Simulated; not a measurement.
# In (101): surface energy and levels

The task, for In: relax the bulk, then cut the (101) surface, relax it and get its surface energy and levels.

Program: an electronic-structure code. Level of theory: DFT LDA, scalar-relativistic, plane waves, PAW. These are calculated values, not measurements.

### Step 1. Starting point

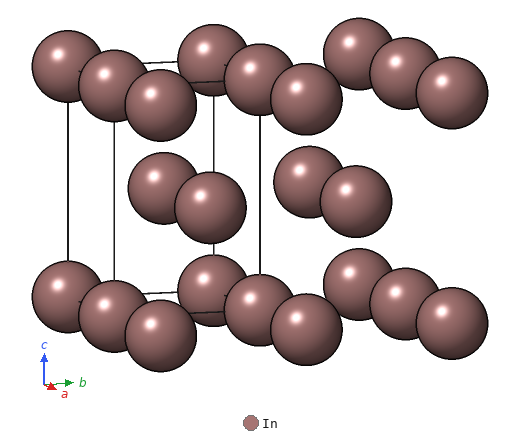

The starting structure, seen slightly off an axis (indium brown). 2×2×1 cells are drawn. Atoms on the faces are drawn again on the opposite ones. The cell drawn here is the conventional one.

As a file:

```xyz
1
Lattice="-1.6255 1.6255 2.4737 1.6255 -1.6255 2.4737 1.6255 1.6255 -2.4737" Properties=species:S:1:pos:R:3 pbc="T T T"
In    0.0000    0.0000    0.0000
```

The structure comes from the Crystallography Open Database.

### Step 2. Quick check of gap, pressure and forces

The input, input.yaml:

```yaml
crystal:
  lattice:
    - [-1.62547, 1.62547, 2.4737]
    - [1.62547, -1.62547, 2.4737]
    - [1.62547, 1.62547, -2.4737]
  atoms:
    - { symbol: In, position: [0.0, 0.0, 0.0] }
basis:
  ecutwfc: 420
kpoints:
  mp_grid: { grid: [8, 8, 8] }
hamiltonian:
  xc: lda
scf:
  occupations: { method: gaussian, width: 0.1 }
output:
  forces: true
  stress: true
  eigenvalues: true
```

The run is started by

```bash
$ dft run input.yaml --threads 1 --pin off --max-ram 2560MiB --backend cpu --events-out ev --progress --plain --runs-dir out
```

What it wrote, shortened:

```text
[...]
SCF converged after 6 iterations
Free energy (F): -5457.143642 eV
[...]
E sigma→0 (E₀):  -5457.142344 eV
Entropy (-TS):   -0.002596 eV (-2.596 meV/atom)
Fermi energy:    9.954624 eV
[...]
--- Forces (eV/Å), atoms counted from 1 ---
  atom   1  In    -0.00000000     0.00000000     0.00000000
[...]
--- Stress (GPa, compression-positive) ---
       -3.968200      -0.000000      -0.000000
       -0.000000      -3.968200       0.000000
       -0.000000       0.000000      -0.057372
  P = ⅓ Tr σ = -2.6646 GPa (-26.646 kbar)
--- Band table (eV; the first three rows and the last of 59) ---
  k-point 0: bands = ["-4.7142", "-4.6050", "-4.6050", "-4.5210", "-4.4175", "0.3157", "20.3151", "20.3151", "20.4740", "21.5923", "23.9143"]
[...]
```

It took 1.3 s on 1 thread of Intel Xeon Platinum 8259CL at 2.50GHz (Skylake/Cascade Lake), shared host; peak memory 0.41 GiB.

The probe gives pressure -2.7 GPa, largest force 0.00 eV/Å, gap on this mesh none (metal). The gap decides the next run's mesh: 18×18×18 points.

### Step 3. Full relaxation

input.yaml: that of step 2 with these lines changed.

```diff
@@ -10,3 +10,3 @@
 kpoints:
-  mp_grid: { grid: [8, 8, 8] }
+  mp_grid: { grid: [18, 18, 18] }
 hamiltonian:
@@ -19 +19,6 @@
   eigenvalues: true
+relax:
+  adjacent_minimum: "off"
+  f_tol: 0.005
+  max_steps: 80
+  cell: { stress_tol: 0.05 }
```

The run is started by

```bash
$ dft run input.yaml --threads 1 --pin off --max-ram 2560MiB --backend cpu --events-out ev --progress --plain --runs-dir out
```

What it wrote:

```text
Warning: RAYON_NUM_THREADS=1 ignored (pool sized by the plan → 1); use --threads N
Engine: dft, x86_64-unknown-linux-gnu
Pseudopotentials: kind: paw
Pseudopotential: In, paw, valence charge 13, recommended cutoff 420 eV (normal), In.paw
Functional definition: SPW92
  exchange = slater_x
  correlation = pw_c
Crystal: 1 atoms, lattice volume = 26.144 Å³
Basis set: ecut = 420 eV, 533 PW (Γ)
Bands: 11, of which v1, the nominal top of the filled ones, is band 7 counted from 1 (6 counted from 0)
Symmetry: 16 space group operations
Space group: I4/mmm (ITA 139), of the structure as read, at distance tolerance 3.0e-5 Å
k-points: 480 of 5832
Non-local potential: In, projectors of the file, l = 0: 2, l = 1: 2, l = 2: 2, l = 3: 2
PAW form: soft (Blöchl's): semilocal exchange-correlation on the pseudo side does not see the compensation charge
PAW frozen core: In, regenerated for the run's functional, and the local potential with it (the file was generated under x = pbe(κ = 0.804, μ = 0.2195149727645171), c = pbe(β = 0.06672455060314922))
PAW one-centre angular grid: In, 590 points (default); XC on 64 Gauss nodes
Initial density: superposition of atomic densities (neutral atoms: chi_scale 0, normalization atom), corrected by the library's trained network
Initial wavefunctions: pseudopotential atomic-orbital guess
Functional: x = slater, c = lda
SCF iter   1: F=—  HF=-5457.153666 eV  |F-HF|=—  |Δ(HF+E_count)|=         —  Δρ=7.14e-3  dr2=7.57e-3  ethr=1.77e-3  ⟨swp⟩=5.0  Hψ=31126  notcnv=0
preconditioner: auto → none  [metal: Δε(μ)=0.025 eV  Ē_g=19.568 eV  σ=0.100 eV  W_gap=0.14  n_scr=8 (ndim 8)  ℏωp=26.2 eV  f_vac=0.000  D(μ)=0.51/eV (n_scr^D=0)  sad-step TF]
SCF iter   2: F=—  HF=-5457.150177 eV  |F-HF|=—  |Δ(HF+E_count)|=   3.49e-3  Δρ=2.99e-3  dr2=1.29e-3  ethr=5.82e-5  ⟨swp⟩=2.0  Hψ=11309  notcnv=0
SCF iter   3: F=—  HF=-5457.149719 eV  |F-HF|=—  |Δ(HF+E_count)|=   4.59e-4  Δρ=2.53e-4  dr2=1.03e-5  ethr=9.93e-6  ⟨swp⟩=2.0  Hψ=7471  notcnv=0  defer=5
SCF iter   4: F=—  HF=-5457.149719 eV  |F-HF|=—  |Δ(HF+E_count)|=   1.08e-7  Δρ=1.35e-4  dr2=3.56e-6  ethr=7.93e-8  ⟨swp⟩=2.0  Hψ=8182  notcnv=0  defer=5
SCF iter   5: F=—  HF=-5457.149717 eV  |F-HF|=—  |Δ(HF+E_count)|=   1.74e-6  Δρ=2.61e-5  dr2=1.44e-7  ethr=2.74e-8  ⟨swp⟩=2.3  Hψ=8044  notcnv=0  defer=5
SCF iter   6: F=-5457.149717 eV  HF=-5457.149717 eV  |F-HF|=8.23e-10  |Δ(HF+E_count)|=   7.77e-8  Δρ=1.71e-6  dr2=7.16e-10  ethr=7.69e-10  ⟨swp⟩=6.0  Hψ=24262  notcnv=0
SCF 1 converged in 6 iterations: F = -5457.149717 eV  dr2 = 7.16e-10
relax step   1: F+E_penalty+E_count = -5457.14971690 eV  Δ(F+E_penalty+E_count) = +0.000e0 eV  max|allowed force component| = 0.000e0 eV/Å  Δτ_max = 0.0000 Å  P = -2.550 GPa  Ω = 26.144 Å³  (6 SCF iters, dr2 threshold 1.00e-7 eV, accepted)
Crystal: 1 atoms, lattice volume = 24.722 Å³
Basis set: ecut = 420 eV, 493 PW (Γ)
Initial density: handed on by an earlier stage of this run
Initial wavefunctions: those handed on with the density
iter 1 solved again at ethr=5.17e-6 eV; its pass at ethr=3.10e-3 eV (dr2=6.72e-4 eV) is discarded
SCF iter   1: F=—  HF=-5457.163475 eV  |F-HF|=—  |Δ(HF+E_count)|=         —  Δρ=1.52e-3  dr2=7.29e-4  ethr=5.17e-6  ⟨swp⟩=1.9  Hψ=46002  notcnv=0
preconditioner: auto → none  [metal: Δε(μ)=0.008 eV  Ē_g=19.968 eV  σ=0.100 eV  W_gap=0.04  n_scr=8 (ndim 8)  ℏωp=26.9 eV  f_vac=0.000  D(μ)=0.49/eV (n_scr^D=0)]
SCF iter   2: F=—  HF=-5457.163189 eV  |F-HF|=—  |Δ(HF+E_count)|=   2.87e-4  Δρ=7.63e-4  dr2=6.51e-5  ethr=5.17e-6  ⟨swp⟩=2.6  Hψ=8490  notcnv=0
SCF iter   3: F=—  HF=-5457.163180 eV  |F-HF|=—  |Δ(HF+E_count)|=   9.24e-6  Δρ=2.53e-4  dr2=8.41e-6  ethr=5.01e-7  ⟨swp⟩=1.0  Hψ=5280  notcnv=0
SCF iter   4: F=-5457.163179 eV  HF=-5457.163179 eV  |F-HF|=4.30e-9  |Δ(HF+E_count)|=   6.32e-7  Δρ=8.11e-6  dr2=1.51e-8  ethr=7.69e-10  ⟨swp⟩=5.1  Hψ=28735  notcnv=0
SCF 2 converged in 4 iterations: F = -5457.163179 eV  dr2 = 1.51e-8
relax step   2: F+E_penalty+E_count = -5457.16317891 eV  Δ(F+E_penalty+E_count) = -1.346e-2 eV  max|allowed force component| = 0.000e0 eV/Å  Δτ_max = 0.0000 Å  P = -0.293 GPa  Ω = 24.722 Å³  energy of the carried Pulay correction = +2.037e-4 eV  (4 SCF iters, dr2 threshold 1.00e-7 eV, accepted)
Crystal: 1 atoms, lattice volume = 24.520 Å³
iter 1 solved again at ethr=2.21e-7 eV; its pass at ethr=3.10e-3 eV (dr2=2.87e-5 eV) is discarded
SCF iter   1: F=—  HF=-5457.163816 eV  |F-HF|=—  |Δ(HF+E_count)|=         —  Δρ=3.03e-4  dr2=2.52e-5  ethr=2.21e-7  ⟨swp⟩=3.8  Hψ=46662  notcnv=0
preconditioner: auto → none  [metal: Δε(μ)=0.031 eV  Ē_g=20.053 eV  σ=0.100 eV  W_gap=0.17  n_scr=8 (ndim 8)  ℏωp=27.0 eV  f_vac=0.000  D(μ)=0.43/eV (n_scr^D=0)]
SCF iter   2: F=—  HF=-5457.163808 eV  |F-HF|=—  |Δ(HF+E_count)|=   8.14e-6  Δρ=1.60e-4  dr2=3.09e-6  ethr=1.94e-7  ⟨swp⟩=2.7  Hψ=9162  notcnv=0
SCF iter   3: F=—  HF=-5457.163808 eV  |F-HF|=—  |Δ(HF+E_count)|=   1.94e-7  Δρ=4.41e-5  dr2=2.94e-7  ethr=2.38e-8  ⟨swp⟩=1.0  Hψ=5280  notcnv=0
SCF iter   4: F=-5457.163808 eV  HF=-5457.163808 eV  |F-HF|=9.46e-11  |Δ(HF+E_count)|=   2.23e-9  Δρ=2.28e-6  dr2=8.83e-10  ethr=7.69e-10  ⟨swp⟩=5.8  Hψ=24137  notcnv=0
SCF 3 converged in 4 iterations: F = -5457.163808 eV  dr2 = 8.83e-10
relax step   3: F+E_penalty+E_count = -5457.16380777 eV  Δ(F+E_penalty+E_count) = -6.289e-4 eV  max|allowed force component| = 0.000e0 eV/Å  Δτ_max = 0.0000 Å  P = +0.071 GPa  Ω = 24.520 Å³  energy of the carried Pulay correction = +2.336e-4 eV  (4 SCF iters, dr2 threshold 1.00e-7 eV, accepted)
Crystal: 1 atoms, lattice volume = 24.112 Å³
Basis set: ecut = 420 eV, 477 PW (Γ)
iter 1 solved again at ethr=1.65e-6 eV; its pass at ethr=3.10e-3 eV (dr2=2.15e-4 eV) is discarded
SCF iter   1: F=—  HF=-5457.163201 eV  |F-HF|=—  |Δ(HF+E_count)|=         —  Δρ=9.25e-4  dr2=2.21e-4  ethr=1.65e-6  ⟨swp⟩=2.0  Hψ=48270  notcnv=0
preconditioner: auto → none  [metal: Δε(μ)=0.015 eV  Ē_g=20.164 eV  σ=0.100 eV  W_gap=0.09  n_scr=8 (ndim 8)  ℏωp=27.3 eV  f_vac=0.000  D(μ)=0.40/eV (n_scr^D=0)]
SCF iter   2: F=—  HF=-5457.163146 eV  |F-HF|=—  |Δ(HF+E_count)|=   5.53e-5  Δρ=4.28e-4  dr2=3.19e-5  ethr=1.65e-6  ⟨swp⟩=2.0  Hψ=8340  notcnv=0
SCF iter   3: F=—  HF=-5457.163143 eV  |F-HF|=—  |Δ(HF+E_count)|=   2.73e-6  Δρ=9.51e-5  dr2=1.78e-6  ethr=2.45e-7  ⟨swp⟩=1.0  Hψ=5280  notcnv=0
SCF iter   4: F=-5457.163143 eV  HF=-5457.163143 eV  |F-HF|=7.78e-10  |Δ(HF+E_count)|=   2.71e-7  Δρ=1.42e-5  dr2=2.22e-8  ethr=7.69e-10  ⟨swp⟩=4.2  Hψ=29130  notcnv=0
SCF 4 converged in 4 iterations: F = -5457.163143 eV  dr2 = 2.22e-8
relax step   4: F+E_penalty+E_count = -5457.16314291 eV  Δ(F+E_penalty+E_count) = +6.649e-4 eV  max|allowed force component| = 0.000e0 eV/Å  Δτ_max = 0.0000 Å  P = +1.002 GPa  Ω = 24.112 Å³  energy of the carried Pulay correction = +2.949e-4 eV  (4 SCF iters, dr2 threshold 1.00e-7 eV, rejected (line search))
Crystal: 1 atoms, lattice volume = 24.471 Å³
iter 1 solved again at ethr=8.82e-7 eV; its pass at ethr=3.10e-3 eV (dr2=1.15e-4 eV) is discarded
SCF iter   1: F=—  HF=-5457.164578 eV  |F-HF|=—  |Δ(HF+E_count)|=         —  Δρ=6.52e-4  dr2=1.17e-4  ethr=8.82e-7  ⟨swp⟩=2.1  Hψ=47424  notcnv=0
preconditioner: auto → none  [metal: Δε(μ)=0.009 eV  Ē_g=20.087 eV  σ=0.100 eV  W_gap=0.05  n_scr=8 (ndim 8)  ℏωp=27.1 eV  f_vac=0.000  D(μ)=0.36/eV (n_scr^D=0)]
SCF iter   2: F=—  HF=-5457.164544 eV  |F-HF|=—  |Δ(HF+E_count)|=   3.39e-5  Δρ=2.94e-4  dr2=1.47e-5  ethr=8.82e-7  ⟨swp⟩=2.2  Hψ=8466  notcnv=0
SCF iter   3: F=—  HF=-5457.164542 eV  |F-HF|=—  |Δ(HF+E_count)|=   1.79e-6  Δρ=7.32e-5  dr2=1.04e-6  ethr=1.13e-7  ⟨swp⟩=1.0  Hψ=5280  notcnv=0
SCF iter   4: F=—  HF=-5457.164541 eV  |F-HF|=—  |Δ(HF+E_count)|=   9.34e-7  Δρ=8.74e-6  dr2=8.66e-9  ethr=8.00e-9  ⟨swp⟩=2.0  Hψ=8063  notcnv=0
SCF iter   5: F=—  HF=-5457.164541 eV  |F-HF|=—  |Δ(HF+E_count)|=   1.59e-9  Δρ=6.55e-7  dr2=4.75e-11  ethr=6.66e-11  ⟨swp⟩=2.2  Hψ=8380  notcnv=0
SCF iter   6: F=-5457.164541 eV  HF=-5457.164541 eV  |F-HF|=1.82e-12  |Δ(HF+E_count)|=  5.37e-11  Δρ=2.50e-8  dr2=7.01e-14  ethr=1.00e-12  ⟨swp⟩=6.0  Hψ=24279  notcnv=0
SCF 5 converged in 6 iterations: F = -5457.164541 eV  dr2 = 7.01e-14
relax step   5: F+E_penalty+E_count = -5457.16454111 eV  Δ(F+E_penalty+E_count) = -7.333e-4 eV  max|allowed force component| = 0.000e0 eV/Å  Δτ_max = 0.0000 Å  P = +0.157 GPa  Ω = 24.471 Å³  energy of the carried Pulay correction = +2.411e-4 eV  (6 SCF iters, accepted)
Crystal: 1 atoms, lattice volume = 24.559 Å³
iter 1 solved again at ethr=1.47e-7 eV; its pass at ethr=3.10e-3 eV (dr2=1.91e-5 eV) is discarded
SCF iter   1: F=—  HF=-5457.164706 eV  |F-HF|=—  |Δ(HF+E_count)|=         —  Δρ=2.72e-4  dr2=2.03e-5  ethr=1.47e-7  ⟨swp⟩=2.5  Hψ=47041  notcnv=0
preconditioner: auto → none  [metal: Δε(μ)=0.029 eV  Ē_g=20.059 eV  σ=0.100 eV  W_gap=0.16  n_scr=8 (ndim 8)  ℏωp=27.0 eV  f_vac=0.000  D(μ)=0.38/eV (n_scr^D=0)]
SCF iter   2: F=—  HF=-5457.164702 eV  |F-HF|=—  |Δ(HF+E_count)|=   3.73e-6  Δρ=1.27e-4  dr2=3.73e-6  ethr=1.47e-7  ⟨swp⟩=1.0  Hψ=5280  notcnv=0
SCF iter   3: F=-5457.164702 eV  HF=-5457.164702 eV  |F-HF|=7.39e-8  |Δ(HF+E_count)|=   4.65e-7  Δρ=2.15e-5  dr2=8.76e-8  ethr=7.69e-10  ⟨swp⟩=4.9  Hψ=26724  notcnv=0
SCF 6 converged in 3 iterations: F = -5457.164702 eV  dr2 = 8.76e-8
relax step   6: F+E_penalty+E_count = -5457.16470159 eV  Δ(F+E_penalty+E_count) = -1.605e-4 eV  max|allowed force component| = 0.000e0 eV/Å  Δτ_max = 0.0000 Å  P = -0.001 GPa  Ω = 24.559 Å³  energy of the carried Pulay correction = +2.279e-4 eV  (3 SCF iters, dr2 threshold 1.00e-7 eV, accepted)
Crystal: 1 atoms, lattice volume = 24.558 Å³
iter 1 solved again at ethr=2.35e-8 eV; its pass at ethr=3.10e-3 eV (dr2=3.05e-6 eV) is discarded
SCF iter   1: F=—  HF=-5457.164726 eV  |F-HF|=—  |Δ(HF+E_count)|=         —  Δρ=6.43e-5  dr2=1.13e-6  ethr=2.35e-8  ⟨swp⟩=3.1  Hψ=45231  notcnv=0
preconditioner: auto → none  [metal: Δε(μ)=0.038 eV  Ē_g=20.057 eV  σ=0.100 eV  W_gap=0.21  n_scr=8 (ndim 8)  ℏωp=27.0 eV  f_vac=0.000  D(μ)=0.37/eV (n_scr^D=0)]
SCF iter   2: F=—  HF=-5457.164726 eV  |F-HF|=—  |Δ(HF+E_count)|=   2.64e-7  Δρ=2.63e-5  dr2=1.82e-7  ethr=8.67e-9  ⟨swp⟩=1.5  Hψ=6600  notcnv=0
SCF iter   3: F=-5457.164726 eV  HF=-5457.164726 eV  |F-HF|=4.96e-9  |Δ(HF+E_count)|=   3.24e-8  Δρ=6.10e-6  dr2=6.73e-9  ethr=1.53e-10  ⟨swp⟩=4.1  Hψ=25564  notcnv=0
SCF 7 converged in 3 iterations: F = -5457.164726 eV  dr2 = 6.73e-9
relax step   7: F+E_penalty+E_count = -5457.16472553 eV  Δ(F+E_penalty+E_count) = -2.395e-5 eV  max|allowed force component| = 0.000e0 eV/Å  Δτ_max = 0.0000 Å  P = -0.008 GPa  Ω = 24.558 Å³  energy of the carried Pulay correction = +2.281e-4 eV  (3 SCF iters, dr2 threshold 1.99e-8 eV, accepted)
Initial wavefunctions: pseudopotential atomic-orbital guess (no wavefunctions were taken with the density)
iter 1 solved again at ethr=1.33e-7 eV; its pass at ethr=3.10e-3 eV (dr2=1.73e-5 eV) is discarded
SCF iter   1: F=—  HF=-5457.164506 eV  |F-HF|=—  |Δ(HF+E_count)|=         —  Δρ=8.47e-5  dr2=3.29e-7  ethr=1.33e-7  ⟨swp⟩=2.4  Hψ=43874  notcnv=0
SCF iter   2: F=—  HF=-5457.164504 eV  |F-HF|=—  |Δ(HF+E_count)|=   1.24e-6  Δρ=3.72e-5  dr2=6.05e-8  ethr=2.53e-9  ⟨swp⟩=2.0  Hψ=7768  notcnv=0
SCF iter   3: F=—  HF=-5457.164504 eV  |F-HF|=—  |Δ(HF+E_count)|=   6.54e-9  Δρ=9.28e-6  dr2=3.27e-9  ethr=4.65e-10  ⟨swp⟩=1.4  Hψ=5651  notcnv=0
SCF iter   4: F=—  HF=-5457.164504 eV  |F-HF|=—  |Δ(HF+E_count)|=  4.02e-10  Δρ=7.23e-7  dr2=4.14e-11  ethr=2.51e-11  ⟨swp⟩=2.0  Hψ=7931  notcnv=0
SCF iter   5: F=-5457.164504 eV  HF=-5457.164504 eV  |F-HF|=9.09e-13  |Δ(HF+E_count)|=  1.18e-11  Δρ=3.63e-8  dr2=1.59e-13  ethr=1.00e-12  ⟨swp⟩=5.6  Hψ=19936  notcnv=0
SCF 8 converged in 5 iterations: F = -5457.164504 eV  dr2 = 1.59e-13
relax step   8: F+E_penalty+E_count = -5457.16450434 eV  Δ(F+E_penalty+E_count) = +2.212e-4 eV  max|allowed force component| = 0.000e0 eV/Å  Δτ_max = 0.0000 Å  P = -0.010 GPa  Ω = 24.558 Å³  stress off target by 1.95e-2 GPa  SCF on the basis re-selected at this cell (its energy is not comparable with the rows above)  (5 SCF iters)
basis re-selected at this cell: Δ(F+E_penalty+E_count) = +2.212e-4 eV, ΔP = -0.002 GPa vs the last step (what re-selecting the basis moved, of the pressure what is left beyond the Pulay correction that the steps carried, after the strain that the cell walked since its last selection, with what the two solves' SCF thresholds leave and, on support functions, any second-order correction that the steps lacked; it is no measure of the basis error at this ecutwfc). This SCF's stress stands 1.95e-2 GPa from its target on what of the cell is left free (relax.cell.stress_tol is 5.00e-2 GPa) and its largest allowed force component is 0.00e0 eV/Å (relax.f_tol is 5.00e-3 eV/Å): within both
SCF converged after 5 iterations
Free energy (F): -5457.164504 eV
Harris-Foulkes:  -5457.164504 eV  (|F-HF|=9.09e-13)
Internal energy: -5457.162672 eV  (E = F + TS)
E sigma→0 (E₀):  -5457.163588 eV
Entropy (-TS):   -0.001833 eV (-1.833 meV/atom)
Fermi energy:    10.799784 eV
--- Per-component energies (eV) ---
  E_band       = -16.485269
  E_kinetic    = 242.847990
  E_local      = -1039.744098  (includes V_loc(G=0)·N_el)
  E_nonlocal   = 369.212906
  E_hartree    = 406.280873
  E_xc         = -214.510929
  E_vxc        = -102.171449  (∫ρ·V_xc dr)
  E_paw        = -4012.824932  (= ΣΔE_a)
  E_vpaw       = -299.192373  (= ΣTr[D̂ρ^β])
  E_aug_tail   = 0.000025  (compensation charges beyond the density's cutoff)
  E_ewald      = -1208.709043
  E_core_change = 0.284536  (= ΣΔE_core)
  E_smearing   = -0.001833  (= −TS)
  E_closure    = 0.000000  (closes the sum)
  Σ components = -5457.164504   (vs F -5457.164504, Δ=0.00e0)
--- Forces (eV/Å), atoms counted from 1 ---
  atom   1  In    -0.00000000     0.00000000     0.00000000
  max |Σ_I F_I| component: 2.17e-30 eV/Å
--- Stress (GPa, compression-positive) ---
       -0.005480      -0.000000      -0.000000
       -0.000000      -0.005480       0.000000
       -0.000000       0.000000      -0.019474
  P = ⅓ Tr σ = -0.0101 GPa (-0.101 kbar)
--- Band table (eV; the first three rows and the last of 480) ---
  k-point 0: bands = ["-3.9394", "-3.7526", "-3.7526", "-3.7033", "-3.5265", "0.7741", "21.7962", "21.7962", "22.0362", "22.6823", "25.4047"]
  k-point 1: bands = ["-3.9220", "-3.7618", "-3.7444", "-3.6977", "-3.5345", "0.8752", "21.1313", "21.3734", "21.4239", "22.2471", "25.7149"]
  k-point 2: bands = ["-3.8712", "-3.7882", "-3.7204", "-3.6843", "-3.5566", "1.1804", "19.8594", "20.1308", "20.5852", "21.4395", "26.0758"]
  k-point 479: bands = ["-4.1317", "-3.9742", "-3.4213", "-3.3951", "-3.3951", "7.4788", "7.7269", "15.9732", "15.9732", "19.6932", "19.8283"]
--- Relaxed structure (7 steps of the walk, 6 accepted, 1 SCFs on fresh bases) ---
  F+E_penalty+E_count = -5457.16450434 eV   max|allowed force component| = 0.000e0 eV/Å   (the final SCF, on the basis selected at the relaxed cell)
  cell:  # Å, volume = 24.5584 Å³
    - [-1.575320307495642, 1.575320307495642, 2.47401254467216]
    - [1.575320307495642, -1.575320307495642, 2.47401254467216]
    - [1.575320307495642, 1.575320307495642, -2.47401254467216]
  atoms:
    - { symbol: In, position: [0.0, 0.0, 0.0] }
```

Run time: 70 s. Hardware: 1 thread of Intel Xeon Platinum 8259CL at 2.50GHz (Skylake/Cascade Lake), shared host; peak memory 0.59 GiB.

Relaxation path:

| step | energy from step 1 (eV/cell) | largest force component (eV/Å) | pressure (GPa) | volume (Å³) |
| --- | --- | --- | --- | --- |
| 1 | 0.0000 | 0.0000 | -2.55 | 26.14 |
| 2 | -0.0135 | 0.0000 | -0.29 | 24.72 |
| 3 | -0.0141 | 0.0000 | 0.07 | 24.52 |
| 4 | -0.0134 | 0.0000 | 1.00 | 24.11 |
| 5 | -0.0148 | 0.0000 | 0.16 | 24.47 |
| 6 | -0.0150 | 0.0000 | 0.00 | 24.56 |
| 7 | -0.0150 | 0.0000 | -0.01 | 24.56 |
| 8 | -0.0148 | 0.0000 | -0.01 | 24.56 |

Step 1 is the start. Step 8 repeats the geometry before it on a plane-wave basis chosen anew for that cell, so its energy need not be comparable with the rows above. Step 4 was tried and not accepted.

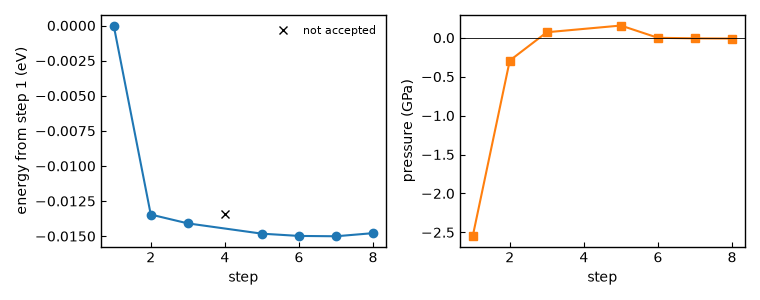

Energy and pressure along the relaxation.

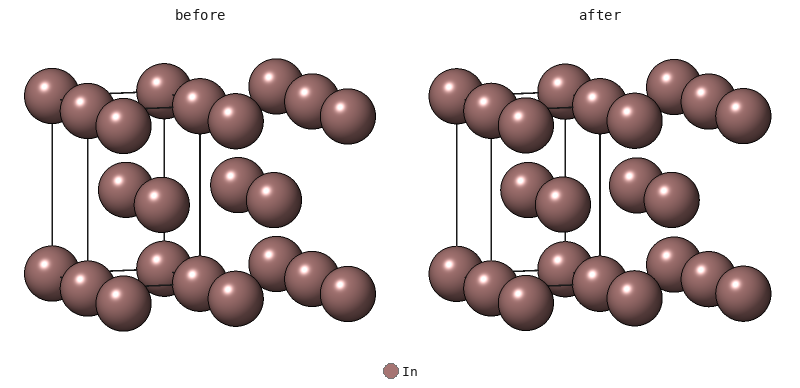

Before and after, at one scale. The change is too small to see at this scale.

Lengths and angles in the start's conventional setting:

|  | before | after | change |
| --- | --- | --- | --- |
| a (Å) | 3.251 | 3.151 | -3.1 % |
| b (Å) | 3.251 | 3.151 | -3.1 % |
| c (Å) | 4.947 | 4.948 | 0.0 % |
| volume (Å³/atom) | 26.14 | 24.56 | -6.1 % |
| shortest distance (Å) | 3.251 | 3.151 | -3.1 % |
| space group (0.01 Å) | I4/mmm | I4/mmm | same |

The run keeps the 16 symmetry operations of the start, so it could not have lowered the symmetry.

### Step 4. Bulk reference on the slab's mesh

The input, input.yaml:

```yaml
crystal:
  lattice:
    - [3.150640615, 0.0, 0.0]
    - [-1.5753203075, 2.9329800788, 0.0]
    - [0.0, 1.6922270214, 2.657612461]
  atoms:
    - { symbol: In, position: [0.0, 0.0, 0.0] }
basis:
  ecutwfc: 420
kpoints:
  mp_grid: { grid: [12, 12, 13] }
hamiltonian:
  xc: lda
scf:
  occupations: { method: gaussian, width: 0.1 }
output:
  forces: true
  stress: true
  eigenvalues: true
```

The run is started by

```bash
$ dft run input.yaml --threads 1 --pin off --max-ram 2560MiB --backend cpu --events-out ev --progress --plain --runs-dir out
```

What it wrote, shortened:

```text
[...]
SCF converged after 6 iterations
Free energy (F): -5457.166531 eV
[...]
E sigma→0 (E₀):  -5457.165629 eV
Entropy (-TS):   -0.001804 eV (-1.804 meV/atom)
Fermi energy:    10.833904 eV
[...]
--- Forces (eV/Å), atoms counted from 1 ---
  atom   1  In     0.00000000     0.00000000     0.00000000
[...]
--- Stress (GPa, compression-positive) ---
       -0.092373       0.000000       0.000000
        0.000000       0.102455      -0.219569
        0.000000      -0.219569       0.145538
  P = ⅓ Tr σ = 0.0519 GPa (0.519 kbar)
--- Band table (eV; the first three rows and the last of 511) ---
  k-point 0: bands = ["-3.9374", "-3.7512", "-3.7506", "-3.7016", "-3.5245", "0.7746", "21.7968", "21.7971", "22.0365", "22.6826", "25.4055"]
[...]
```

Run time: 7.8 s. Hardware: 1 thread of Intel Xeon Platinum 8259CL at 2.50GHz (Skylake/Cascade Lake), shared host; peak memory 0.53 GiB.

The bulk reference has the slab's in-plane cell, mesh and smearing. Its energy with the smearing taken to zero: -5457.1656 eV/atom.

[end of part 1 of 3]
